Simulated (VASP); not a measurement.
# Electron bands of ZnSe, by element

Stilleite (ZnSe), cubic, space group F4̄3m (No. 216), with a = 5.577 Å. Computed with LDA in VASP (a plane-wave cutoff of 350 eV and 6 × 6 × 6 k-points). The size of the dots shows how much of each state lies on each element, as shares of the weight projected on atoms.

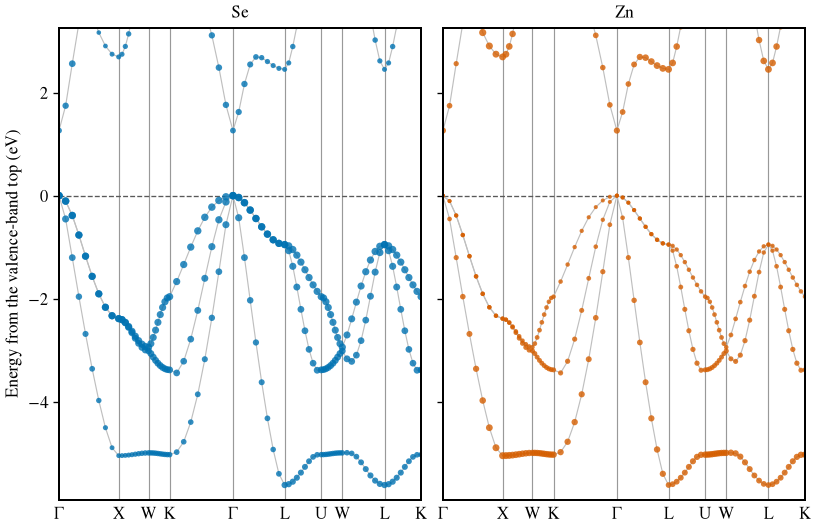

At the valence-band top, at Γ, 77 % of the weight lies on Se and 23 % on Zn. At the conduction-band bottom, at Γ, 53 % of the weight lies on Zn and 47 % on Se. Both band edges lie at Γ on this path. The smallest gap on the path, 1.26 eV, is a vertical one to within 0.01 eV. Gaps from LDA tend to fall short of measured ones, often by a third or more. Spin–orbit coupling isn't included.

The run (VASP, SCF and bands, LDA, ZnSe, 2 atoms, k-mesh 6×6×6, cutoff 350 eV) took 3.2 s on 4 MPI ranks of Intel Xeon 6975P-C (Granite Rapids), shared host.
